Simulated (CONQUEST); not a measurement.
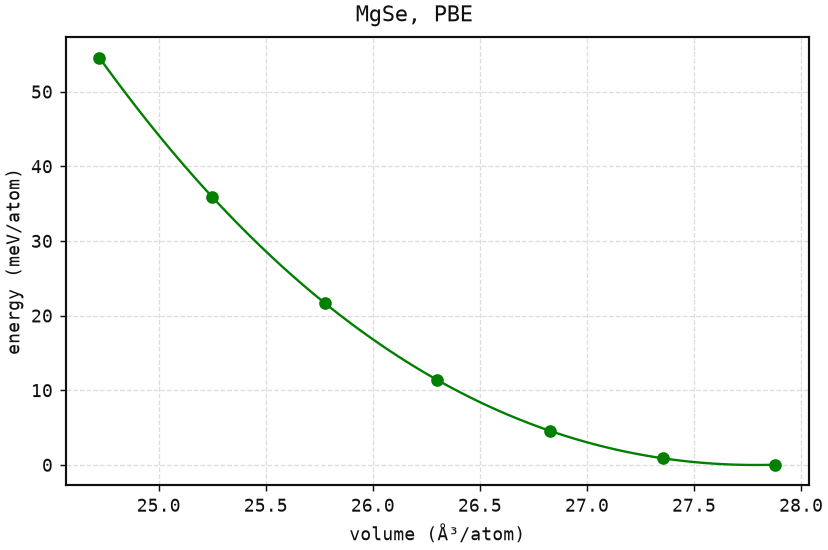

The plot gives the computed energy against volume for MgSe, space group P6_3mc (No. 186).

Cell as given: a = 4.221 Å, b = 6.817 Å, c = 7.312 Å, α = 90.00°, β = 90.00°, γ = 90.00°; 8 atoms.

How it was computed, with CONQUEST 1.3: DFT in numerical atomic orbitals with pseudopotentials, no spin polarisation; energies at scaled volumes of the given cell, shape and fractions fixed, counted from the fit's minimum, third-order Birch-Murnaghan fit. Level: PBE.

```tsv
setting	value
k mesh	6×4×4
occupations	Fermi–Dirac
smearing width	0.05 eV
potentials	PseudoDojo NC PBE
program settings	basis DZP, grid points 40,64,72
```

This calculation gives: equilibrium volume 27.79 Å³/atom and bulk modulus 41.2 GPa.

Now Se is replaced by S on all its sites, which gives MgS in the same structure. The second calculation uses k mesh 7×4×4. What happens?

The equilibrium volume falls from 27.79 to 23.95 Å³/atom (−14 %) and the bulk modulus rises from 41.2 to 49.7 GPa (+21 %).

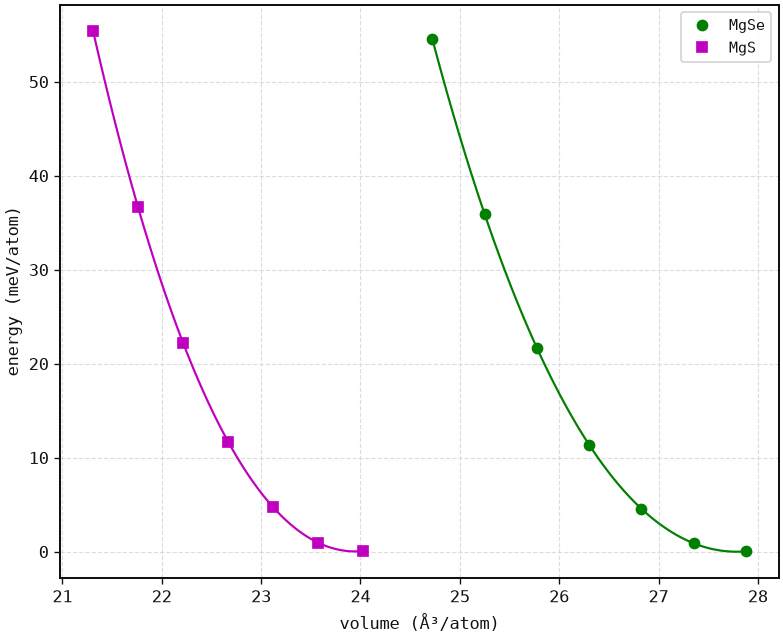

The two results together.

For both, limits of the calculation: the fit and the printed pressures don't fully agree, or the minimum lies near the end of the range; shape and atomic fractions are frozen while scaling, which makes layered, chain and framework solids too stiff.

V0 and the bulk modulus come from third-order Birch–Murnaghan fits.

Cost: of two timed runs behind this (PBE equation of state), the shorter took 5.2 min of wall time and the longer 6.7 min, on one thread of AMD EPYC 9R45 (Zen 5) or Intel Xeon Platinum 8488C (Sapphire Rapids). The hosts were shared with other jobs, which can slow a run.
